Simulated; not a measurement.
# Run report: Ti24O32F, geometry relaxation (part 1 of 4)

Ti24O32F (defect cell, 57 atoms in the cell), computed with DFT PBE, scalar-relativistic, plane waves, PAW, spin-polarised.

The structure derives from a Materials Project entry.

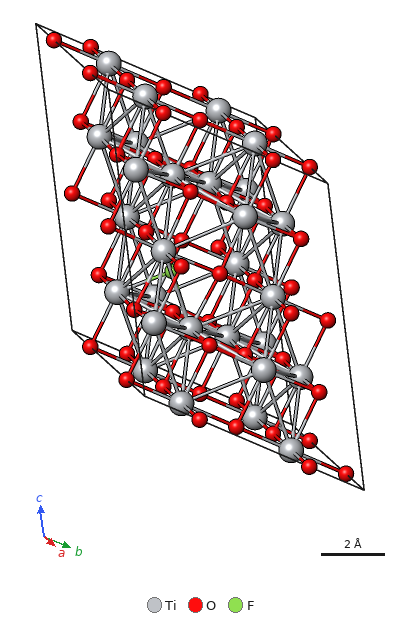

**Figure 1.** The starting structure (ball-and-stick view of the cell of the calculation, seen slightly off an axis). An atom can appear more than once, as a periodic image.

### Key numbers

| quantity | value |
| --- | --- |
| outcome | converged |
| electrons treated | 487 |
| free energy | −79031.9859 eV |
| Fermi energy | 14.776 eV |
| net moment of the cell | 0.00 μB |
| integrated absolute moment | 0.00 μB |
| final volume | 558.47 Å³ |
| largest force (length of the vector) at the end | 0.015 eV/Å |
| hardware | 8 threads of Arm Neoverse V2, 24 GiB of memory available, shared host |
| wall time | 11 min (CPU time 83 min) |
| peak memory | 6.8 GiB |

### Notes

The program warns: some starting moments were not kept.

### The input
```yaml
crystal:
  lattice:
    - [8.263636, 0.0, 0.0]
    - [0.0, 8.263636, 0.0]
    - [-4.131818, -4.131818, 8.178268]
  atoms:
    - { symbol: Ti, position: [0.3753139346, 0.1206982798, 0.2422781961] }
    - { symbol: Ti, position: [0.375, 0.125, 0.75] }
    - { symbol: Ti, position: [0.875, 0.125, 0.75] }
    - { symbol: Ti, position: [0.875, 0.125, 0.25] }
    - { symbol: Ti, position: [0.375, 0.625, 0.75] }
    - { symbol: Ti, position: [0.375, 0.625, 0.25] }
    - { symbol: Ti, position: [0.875, 0.625, 0.25] }
    - { symbol: Ti, position: [0.8776224249, 0.6215916331, 0.7494285496] }
    - { symbol: Ti, position: [0.25, 0.25, 0.5] }
    - { symbol: Ti, position: [0.25, 0.25, 0.0] }
    - { symbol: Ti, position: [0.75, 0.25, 0.0] }
    - { symbol: Ti, position: [0.7446262859, 0.2525485017, 0.4959014647], spin: 0.5 }
    - { symbol: Ti, position: [0.25, 0.75, 0.0] }
    - { symbol: Ti, position: [0.25, 0.75, 0.5] }
    - { symbol: Ti, position: [0.75, 0.75, 0.5] }
    - { symbol: Ti, position: [0.75, 0.75, 0.0] }
    - { symbol: Ti, position: [0.125, 0.375, 0.25] }
    - { symbol: Ti, position: [0.125, 0.375, 0.75] }
    - { symbol: Ti, position: [0.6233058943, 0.3760083282, 0.75357924] }
    - { symbol: Ti, position: [0.626174164, 0.3729094338, 0.2539673429] }
    - { symbol: Ti, position: [0.125, 0.875, 0.75] }
    - { symbol: Ti, position: [0.125, 0.875, 0.25] }
    - { symbol: Ti, position: [0.625, 0.875, 0.25] }
    - { symbol: Ti, position: [0.625, 0.875, 0.75] }
    - { symbol: O, position: [0.25, 0.0, 0.0] }
    - { symbol: O, position: [0.25, 0.0, 0.5] }
    - { symbol: O, position: [0.75, 0.0, 0.5] }
    - { symbol: O, position: [0.75, 0.0, 0.0] }
    - { symbol: O, position: [0.25, 0.5, 0.5] }
    - { symbol: O, position: [0.25, 0.5, 0.0] }
    - { symbol: O, position: [0.75, 0.5, 0.0] }
    - { symbol: O, position: [0.7552643035, 0.5066208634, 0.5023612245], spin: 0.5 }
    - { symbol: O, position: [0.122058, 0.122058, 0.244116] }
    - { symbol: O, position: [0.122058, 0.122058, 0.744116] }
    - { symbol: O, position: [0.622058, 0.122058, 0.744116] }
    - { symbol: O, position: [0.6233608889, 0.1158166706, 0.2367956979] }
    - { symbol: O, position: [0.122058, 0.622058, 0.744116] }
    - { symbol: O, position: [0.122058, 0.622058, 0.244116] }
    - { symbol: O, position: [0.622058, 0.622058, 0.244116] }
    - { symbol: O, position: [0.6217383087, 0.6205657802, 0.7404849823] }
    - { symbol: O, position: [0.0, 0.25, 0.0] }
    - { symbol: O, position: [0.0, 0.25, 0.5] }
    - { symbol: O, position: [0.5087183333, 0.2524297133, 0.506725204], spin: 0.5 }
    - { symbol: O, position: [0.5, 0.25, 0.0] }
    - { symbol: O, position: [0.0, 0.75, 0.5] }
    - { symbol: O, position: [0.0, 0.75, 0.0] }
    - { symbol: O, position: [0.5, 0.75, 0.0] }
    - { symbol: O, position: [0.5, 0.75, 0.5] }
    - { symbol: O, position: [0.377942, 0.377942, 0.755884] }
    - { symbol: O, position: [0.3830614745, 0.373965761, 0.2566260769] }
    - { symbol: O, position: [0.877942, 0.377942, 0.255884] }
    - { symbol: O, position: [0.8748159801, 0.3748465175, 0.7552649066] }
    - { symbol: O, position: [0.377942, 0.877942, 0.255884] }
    - { symbol: O, position: [0.377942, 0.877942, 0.755884] }
    - { symbol: O, position: [0.877942, 0.877942, 0.755884] }
    - { symbol: O, position: [0.877942, 0.877942, 0.255884] }
    - { symbol: F, position: [0.5875764376, 0.3304084127, 0.4202020035], spin: 0.5 }
magnetization:
  spin_polarized: true
basis:
  ecutwfc: 420
  fft_grid_basis: typed
kpoints:
  mp_grid: { grid: [2, 2, 2] }
hamiltonian:
  xc: pbe
  pseudopotentials: { kind: paw }
scf:
  occupations: { method: gaussian, width: 0.05 }
output:
  forces: true
  stress: false
  eigenvalues: false
  bader: false
  write_density: false
  volumetric_format: npy
  populations: true
relax:
  adjacent_minimum: "off"
  max_steps: 30
  f_tol: 0.05
```

Run as:
```bash
dft run input.yaml --threads 8 --pin off --max-ram 16384MiB --backend cpu --events-out ev --progress --plain --runs-dir out
```

### Log
```
settings of this run that can trade accuracy for cost: output.eigenvalues: false. Do not mix this run's numbers with those of runs without the same settings; the input reference describes each key
Engine: dft, aarch64-unknown-linux-gnu
Pseudopotentials: kind: paw
Pseudopotential: Ti, paw, valence charge 12, recommended cutoff 420 eV (normal), Ti.paw
Pseudopotential: O, paw, valence charge 6, recommended cutoff 420 eV (normal), O.paw
Pseudopotential: F, paw, valence charge 7, recommended cutoff 420 eV (normal), F.paw
Functional definition: PBE
  parameter kappa = 0.804
  parameter beta = 0.06672455060314922
  exchange = pbe_x(kappa = kappa, mu = beta*pi^2/3)
  correlation = pbe_c(beta = beta)
Crystal: 57 atoms, lattice volume = 558.475 Å³
Basis set: ecut = 420 eV, 10911 PW (Γ), exchange–correlation on 120×120×144 points (8 copies of the dense FFT grid, shifted against one another)
Bands: 302, of which v1, the nominal top of the filled ones, is band 244 counted from 1 (243 counted from 0)
Symmetry: 1 space group operations
Space group: P1 (ITA 1), of the structure as read, at distance tolerance 8.2e-5 Å
Magnetic group: BNS 1.1 (UNI 1), of the structure as read, at distance tolerance 8.2e-5 Å
k-points: 8
Non-local potential: Ti, projectors of the file, l = 0: 3, l = 1: 2, l = 2: 3, l = 3: 1
Non-local potential: O, projectors of the file, l = 0: 2, l = 1: 2, l = 2: 1
Non-local potential: F, projectors of the file, l = 0: 2, l = 1: 2, l = 2: 1
PAW form: soft (Blöchl's): semilocal exchange-correlation on the pseudo side does not see the compensation charge
PAW one-centre angular grid: Ti, 590 points (default); XC on 64 Gauss nodes
PAW one-centre angular grid: O, 110 points (default); XC on 64 Gauss nodes
PAW one-centre angular grid: F, 110 points (default); XC on 64 Gauss nodes
Initial density: superposition of atomic densities (chi_scale 0.1, normalization cell, long waves kept (reshape's long-wave potential 0.46 eV rms))
Starting moments: Σ|m| = 2 μB on 4 of 57 sites
Initial wavefunctions: pseudopotential atomic-orbital guess
Functional: x = pbe(κ = 0.804, μ = 0.2195149727645171), c = pbe(β = 0.06672455060314922)
SCF iter   1: F=—  HF=-79042.355144 eV  |F-HF|=—  |Δ(HF+E_count)|=         —  Δρ=8.48e-2 (↑8.48e-2 ↓7.24e-2)  dr2=3.07e2  dr2_m=5.20e-1  M=0.413 μB ∫|m|=0.716 μB  β_m=0.30  ethr=3.10e-3  ⟨swp⟩=6.0  Hψ=18210  notcnv=0  defer=37
Mixer restart at iter 1: flushing history
preconditioner: auto → Kerker (q_TF=auto, 2.667 Å⁻¹)  [metal: Δε(μ)=0.002 eV  Ē_g=9.239 eV  σ=0.050 eV  W_gap=0.02  n_scr=186 (ndim 8)  ℏωp=27.0 eV  f_vac=0.000  D(μ)=33.95/eV (n_scr^D=332)]
spin=Collinear: Kerker preconditioning applied to the charge; magnetization (m = ρ↑ − ρ↓) channel mixes plain (no charge-response kernel on spin).
SCF iter   2: F=—  HF=-79027.008337 eV  |F-HF|=—  |Δ(HF+E_count)|=    1.53e1  Δρ=3.13e-2 (↑3.13e-2 ↓2.57e-2)  dr2=6.21e1  dr2_m=2.49e-1  M=0.330 μB ∫|m|=0.637 μB  β_m=0.36  ethr=3.10e-3  ⟨swp⟩=5.1  Hψ=13249  notcnv=0  defer=637
SCF iter   3: F=—  HF=-79021.169247 eV  |F-HF|=—  |Δ(HF+E_count)|=    5.84e0  Δρ=1.97e-2 (↑1.92e-2 ↓1.97e-2)  dr2=2.40e1  dr2_m=9.77e-2  M=0.326 μB ∫|m|=0.609 μB  β_m=0.43  ethr=3.10e-3  ⟨swp⟩=4.6  Hψ=8753  notcnv=0  defer=694
SCF iter   4: F=—  HF=-79021.999975 eV  |F-HF|=—  |Δ(HF+E_count)|=   8.31e-1  Δρ=1.67e-2 (↑1.42e-2 ↓1.67e-2)  dr2=8.36e0  dr2_m=4.83e-2  M=0.066 μB ∫|m|=0.336 μB  β_m=0.46  ethr=3.10e-3  ⟨swp⟩=4.1  Hψ=7645  notcnv=0  defer=782
SCF iter   5: F=—  HF=-79023.432614 eV  |F-HF|=—  |Δ(HF+E_count)|=    1.43e0  Δρ=9.05e-3 (↑7.66e-3 ↓9.05e-3)  dr2=1.85e0  dr2_m=1.06e-2  M=0.043 μB ∫|m|=0.192 μB  β_m=0.57  ethr=1.72e-3  ⟨swp⟩=3.6  Hψ=8615  notcnv=0  defer=782
SCF iter   6: F=—  HF=-79023.623087 eV  |F-HF|=—  |Δ(HF+E_count)|=   1.90e-1  Δρ=5.58e-3 (↑5.33e-3 ↓5.58e-3)  dr2=1.35e0  dr2_m=2.27e-3  M=0.024 μB ∫|m|=0.119 μB  β_m=0.56  ethr=3.79e-4  ⟨swp⟩=4.9  Hψ=9949  notcnv=0  defer=729
SCF iter   7: F=—  HF=-79023.511836 eV  |F-HF|=—  |Δ(HF+E_count)|=         —  Δρ=3.22e-3 (↑3.22e-3 ↓3.13e-3)  dr2=4.05e-1  dr2_m=2.37e-4  M=0.011 μB ∫|m|=0.077 μB  β_m=0.56  ethr=2.77e-4  ⟨swp⟩=4.1  Hψ=7541  notcnv=0  defer=734
Mixer restart at iter 7: flushing history
SCF iter   8: F=—  HF=-79023.542820 eV  |F-HF|=—  |Δ(HF+E_count)|=   3.10e-2  Δρ=2.95e-3 (↑2.92e-3 ↓2.95e-3)  dr2=4.17e-1  dr2_m=1.38e-4  M=0.008 μB ∫|m|=0.055 μB  β_m=0.50  ethr=8.31e-5  ⟨swp⟩=2.2  Hψ=7070  notcnv=0  defer=734
SCF iter   9: F=—  HF=-79023.527606 eV  |F-HF|=—  |Δ(HF+E_count)|=   1.52e-2  Δρ=1.52e-3 (↑1.52e-3 ↓1.50e-3)  dr2=1.27e-1  dr2_m=8.49e-5  M=0.007 μB ∫|m|=0.050 μB  β_m=0.60  ethr=8.31e-5  ⟨swp⟩=2.0  Hψ=5174  notcnv=0  defer=734
SCF iter  10: F=—  HF=-79023.536749 eV  |F-HF|=—  |Δ(HF+E_count)|=   9.14e-3  Δρ=1.23e-3 (↑1.23e-3 ↓1.20e-3)  dr2=6.53e-2  dr2_m=1.27e-5  M=0.003 μB ∫|m|=0.025 μB  β_m=0.55  ethr=2.61e-5  ⟨swp⟩=2.0  Hψ=7394  notcnv=0  defer=734
SCF iter  11: F=—  HF=-79023.535520 eV  |F-HF|=—  |Δ(HF+E_count)|=   1.23e-3  Δρ=6.43e-4 (↑6.43e-4 ↓6.40e-4)  dr2=2.16e-2  dr2_m=3.64e-6  M=-0.000 μB ∫|m|=0.008 μB  β_m=0.52  ethr=1.34e-5  ⟨swp⟩=2.1  Hψ=8593  notcnv=0  defer=734
SCF iter  12: F=—  HF=-79023.536157 eV  |F-HF|=—  |Δ(HF+E_count)|=   6.38e-4  Δρ=3.72e-4 (↑3.72e-4 ↓3.51e-4)  dr2=3.68e-3  dr2_m=4.87e-6  M=-0.001 μB ∫|m|=0.006 μB  β_m=0.54  ethr=4.44e-6  ⟨swp⟩=2.1  Hψ=6886  notcnv=0  defer=732
SCF iter  13: F=—  HF=-79023.538014 eV  |F-HF|=—  |Δ(HF+E_count)|=   1.86e-3  Δρ=2.18e-4 (↑2.18e-4 ↓2.02e-4)  dr2=1.39e-3  dr2_m=2.16e-6  M=-0.001 μB ∫|m|=0.004 μB  β_m=0.63  ethr=7.55e-7  ⟨swp⟩=2.0  Hψ=8778  notcnv=0  defer=732
SCF iter  14: F=—  HF=-79023.538541 eV  |F-HF|=—  |Δ(HF+E_count)|=   5.26e-4  Δρ=1.47e-4 (↑1.47e-4 ↓1.41e-4)  dr2=9.29e-4  dr2_m=9.09e-7  M=-0.001 μB ∫|m|=0.003 μB  β_m=0.67  ethr=2.86e-7  ⟨swp⟩=2.1  Hψ=8737  notcnv=0  defer=732
SCF iter  15: F=—  HF=-79023.538585 eV  |F-HF|=—  |Δ(HF+E_count)|=   4.48e-5  Δρ=8.99e-5 (↑8.74e-5 ↓8.99e-5)  dr2=3.74e-4  dr2_m=3.89e-7  M=-0.001 μB ∫|m|=0.002 μB  β_m=0.56  ethr=1.91e-7  ⟨swp⟩=2.2  Hψ=6671  notcnv=0  defer=732
SCF iter  16: F=—  HF=-79023.538564 eV  |F-HF|=—  |Δ(HF+E_count)|=   2.16e-5  Δρ=4.98e-5 (↑4.98e-5 ↓4.73e-5)  dr2=1.12e-4  dr2_m=1.64e-7  M=-0.001 μB ∫|m|=0.002 μB  β_m=0.54  ethr=7.67e-8  ⟨swp⟩=2.0  Hψ=7193  notcnv=0  defer=732
SCF iter  17: F=-79023.538532 eV  HF=-79023.538559 eV  |F-HF|=2.68e-5  |Δ(HF+E_count)|=   5.25e-6  Δρ=2.75e-5 (↑2.75e-5 ↓2.64e-5)  dr2=4.28e-5  dr2_m=5.80e-8  M=-0.000 μB ∫|m|=0.001 μB  ethr=1.28e-8  ⟨swp⟩=2.6  Hψ=14572  notcnv=0
WARN: the starting moments were not kept: the SCF closed with an absolute magnetisation of 1.2e-3 μB, where they sum to 2 μB in size (4 sites). That is at most 0.1 of that sum. Measured as dr2_m measures the in/out step, that magnetisation stands 5.3e-8 eV from none, at or under the dr2_threshold of 6.3e-5 eV: it is no larger than a step whose dr2_m would equal this threshold. The system may hold no moment; this SCF shows only that its start led to no more than that. To try another start: raise the starting moments (crystal.atoms[].spin, magnetization.per_species, magnetization.initial_magnetization, or on a non-collinear deck that types none of these the spinor_matrix: blocks that start its atoms; where the total moment is fixed, keep their sum and leave initial_magnetization as it is; typed ones take the place of any that the run laid by itself, positive ones on a crystal's lanthanoids without a Hubbard term where scf.initial_density.shell_occupations: [] is typed) or, if the notice of its spin-set hold's release reads "site moments contracting" or "site moments show no strong build", lengthen the hold (scf.mixing.spin_hold: { on: { confirm: 4 } }). Each may lead to a state that holds a moment. A second SCF, from the converged charge density, with the starting moments and any scf.initial_density.shell_occupations laid on it anew, would have followed, and was not run: the deck does not ask for one (magnetization.retry_lost_moments is false, the default). To let it run, set magnetization.retry_lost_moments: true and run the deck again, where that key's refused combinations let it; where memory then withholds it, that run's warning says so.
SCF 1 converged in 17 iterations: F = -79023.538532 eV  dr2 = 4.28e-5
  greatest PAW one-centre occupation: 0.999 electrons in one spin orbital (limit 2), on the Ti atom at site 11 (counted from 0), in its partial waves of l = 0
relax step   1: F+E_penalty+E_count = -79023.53853173 eV  Δ(F+E_penalty+E_count) = +0.000e0 eV  max|allowed force component| = 1.228e1 eV/Å  Δτ_max = 0.0000 Å  (17 SCF iters, dr2 threshold 6.25e-5 eV, accepted)
Initial density: handed on by an earlier stage of this run
Starting moments: Σ|m| = 2 μB on 4 of 57 sites; this step starts from the density that it was given
Initial wavefunctions: those handed on with the density
iter 1 solved again at ethr=2.92e-4 eV; its pass at ethr=3.10e-3 eV (dr2=1.42e0 eV) is discarded
SCF iter   1: F=—  HF=-79028.711581 eV  |F-HF|=—  |Δ(HF+E_count)|=         —  Δρ=6.52e-3 (↑6.52e-3 ↓6.34e-3)  dr2=1.42e0  dr2_m=5.47e-2  M=-0.002 μB ∫|m|=0.069 μB  β_m=0.30  ethr=2.92e-4  ⟨swp⟩=2.0  Hψ=17326  notcnv=0  defer=737
preconditioner: auto → Kerker (q_TF=auto, 2.667 Å⁻¹)  [metal: Δε(μ)=0.002 eV  Ē_g=10.087 eV  σ=0.050 eV  W_gap=0.02  n_scr=186 (ndim 8)  ℏωp=26.9 eV  f_vac=0.023  D(μ)=21.07/eV (n_scr^D=178)]
spin=Collinear: Kerker preconditioning applied to the charge; magnetization (m = ρ↑ − ρ↓) channel mixes plain (no charge-response kernel on spin).
SCF iter   2: F=—  HF=-79028.595922 eV  |F-HF|=—  |Δ(HF+E_count)|=   1.16e-1  Δρ=4.43e-3 (↑4.43e-3 ↓4.21e-3)  dr2=6.94e-1  dr2_m=2.99e-2  M=-0.001 μB ∫|m|=0.052 μB  β_m=0.48  ethr=2.92e-4  ⟨swp⟩=2.6  Hψ=5380  notcnv=0  defer=740
SCF iter   3: F=—  HF=-79028.511017 eV  |F-HF|=—  |Δ(HF+E_count)|=   8.49e-2  Δρ=2.53e-3 (↑2.53e-3 ↓2.44e-3)  dr2=2.80e-1  dr2_m=4.71e-3  M=0.000 μB ∫|m|=0.023 μB  β_m=0.48  ethr=1.43e-4  ⟨swp⟩=2.7  Hψ=7471  notcnv=0  defer=740
SCF iter   4: F=—  HF=-79028.412613 eV  |F-HF|=—  |Δ(HF+E_count)|=   9.84e-2  Δρ=1.88e-3 (↑1.44e-3 ↓1.88e-3)  dr2=7.07e-2  dr2_m=5.48e-4  M=0.010 μB ∫|m|=0.051 μB  β_m=0.74  ethr=5.74e-5  ⟨swp⟩=2.5  Hψ=7453  notcnv=0  defer=754
SCF iter   5: F=—  HF=-79028.604617 eV  |F-HF|=—  |Δ(HF+E_count)|=   1.92e-1  Δρ=1.59e-3 (↑1.59e-3 ↓1.51e-3)  dr2=8.94e-2  dr2_m=8.39e-5  M=0.009 μB ∫|m|=0.034 μB  β_m=0.74  ethr=1.45e-5  ⟨swp⟩=2.2  Hψ=8592  notcnv=0  defer=754
SCF iter   6: F=—  HF=-79028.673566 eV  |F-HF|=—  |Δ(HF+E_count)|=   6.89e-2  Δρ=1.10e-3 (↑1.10e-3 ↓9.71e-4)  dr2=3.45e-2  dr2_m=1.83e-4  M=0.007 μB ∫|m|=0.034 μB  β_m=0.75  ethr=1.45e-5  ⟨swp⟩=2.6  Hψ=8672  notcnv=0  defer=754
SCF iter   7: F=—  HF=-79028.685072 eV  |F-HF|=—  |Δ(HF+E_count)|=   1.15e-2  Δρ=7.63e-4 (↑7.63e-4 ↓7.37e-4)  dr2=2.41e-2  dr2_m=1.00e-4  M=0.005 μB ∫|m|=0.023 μB  β_m=0.70  ethr=7.09e-6  ⟨swp⟩=2.7  Hψ=7422  notcnv=0  defer=754
SCF iter   8: F=—  HF=-79028.684584 eV  |F-HF|=—  |Δ(HF+E_count)|=   4.88e-4  Δρ=4.09e-4 (↑4.09e-4 ↓4.09e-4)  dr2=6.83e-3  dr2_m=1.55e-5  M=0.003 μB ∫|m|=0.013 μB  β_m=0.61  ethr=4.94e-6  ⟨swp⟩=2.0  Hψ=6736  notcnv=0  defer=754
SCF iter   9: F=—  HF=-79028.683977 eV  |F-HF|=—  |Δ(HF+E_count)|=   6.08e-4  Δρ=1.73e-4 (↑1.72e-4 ↓1.73e-4)  dr2=1.17e-3  dr2_m=1.32e-6  M=0.002 μB ∫|m|=0.008 μB  β_m=0.60  ethr=1.40e-6  ⟨swp⟩=2.0  Hψ=6377  notcnv=0  defer=754
SCF iter  10: F=—  HF=-79028.683830 eV  |F-HF|=—  |Δ(HF+E_count)|=   1.47e-4  Δρ=1.24e-4 (↑1.21e-4 ↓1.24e-4)  dr2=6.47e-4  dr2_m=4.46e-7  M=0.001 μB ∫|m|=0.006 μB  β_m=0.56  ethr=2.40e-7  ⟨swp⟩=2.1  Hψ=6650  notcnv=0  defer=754
SCF iter  11: F=—  HF=-79028.683870 eV  |F-HF|=—  |Δ(HF+E_count)|=   3.97e-5  Δρ=6.60e-5 (↑6.37e-5 ↓6.60e-5)  dr2=2.01e-4  dr2_m=2.07e-7  M=0.001 μB ∫|m|=0.004 μB  β_m=0.57  ethr=1.33e-7  ⟨swp⟩=2.0  Hψ=6633  notcnv=0  defer=754
SCF iter  12: F=—  HF=-79028.683893 eV  |F-HF|=—  |Δ(HF+E_count)|=   2.37e-5  Δρ=4.73e-5 (↑4.70e-5 ↓4.73e-5)  dr2=1.14e-4  dr2_m=1.10e-7  M=0.001 μB ∫|m|=0.003 μB  β_m=0.51  ethr=4.12e-8  ⟨swp⟩=2.1  Hψ=8707  notcnv=0  defer=754
SCF iter  13: F=-79028.683829 eV  HF=-79028.683892 eV  |F-HF|=6.26e-5  |Δ(HF+E_count)|=   1.54e-6  Δρ=4.06e-5 (↑4.06e-5 ↓3.86e-5)  dr2=7.67e-5  dr2_m=1.05e-7  M=0.001 μB ∫|m|=0.002 μB  ethr=2.05e-8  ⟨swp⟩=2.1  Hψ=15494  notcnv=0
the starting moments were not kept: the SCF closed with an absolute magnetisation of 1.7e-3 μB, where they sum to 2 μB in size (4 sites). That is at most 0.1 of that sum. Measured as dr2_m measures the in/out step, that magnetisation stands 1.1e-7 eV from none, at or under the dr2_threshold of 1.0e-4 eV: it is no larger than a step whose dr2_m would equal this threshold.
SCF 2 converged in 13 iterations: F = -79028.683829 eV  dr2 = 7.67e-5
relax step   2: F+E_penalty+E_count = -79028.68382924 eV  Δ(F+E_penalty+E_count) = -5.145e0 eV  max|allowed force component| = 6.236e0 eV/Å  Δτ_max = 0.1948 Å  (13 SCF iters, dr2 threshold 1.00e-4 eV, accepted)
[... from here on the SCF iterations and repeated set-up lines of each step are left out, up to the last step ...]
SCF 3 converged in 14 iterations: F = -79031.226984 eV  dr2 = 5.33e-5
relax step   3: F+E_penalty+E_count = -79031.22698383 eV  Δ(F+E_penalty+E_count) = -2.543e0 eV  max|allowed force component| = 2.247e0 eV/Å  Δτ_max = 0.1949 Å  (14 SCF iters, dr2 threshold 1.00e-4 eV, accepted)
SCF 4 converged in 13 iterations: F = -79031.785963 eV  dr2 = 2.22e-5
relax step   4: F+E_penalty+E_count = -79031.78596275 eV  Δ(F+E_penalty+E_count) = -5.590e-1 eV  max|allowed force component| = 6.943e-1 eV/Å  Δτ_max = 0.2000 Å  (13 SCF iters, dr2 threshold 1.00e-4 eV, accepted)
SCF 5 converged in 13 iterations: F = -79031.903371 eV  dr2 = 2.06e-5
relax step   5: F+E_penalty+E_count = -79031.90337125 eV  Δ(F+E_penalty+E_count) = -1.174e-1 eV  max|allowed force component| = 4.673e-1 eV/Å  Δτ_max = 0.2000 Å  (13 SCF iters, dr2 threshold 4.60e-5 eV, accepted)
SCF 6 converged in 15 iterations: F = -79031.693305 eV  dr2 = 3.94e-6
relax step   6: F+E_penalty+E_count = -79031.69330476 eV  Δ(F+E_penalty+E_count) = +2.101e-1 eV  max|allowed force component| = 1.060e0 eV/Å  Δτ_max = 0.2000 Å  (15 SCF iters, dr2 threshold 2.08e-5 eV, rejected (line search))
SCF 7 converged in 20 iterations: F = -79031.979004 eV  dr2 = 9.45e-8
```
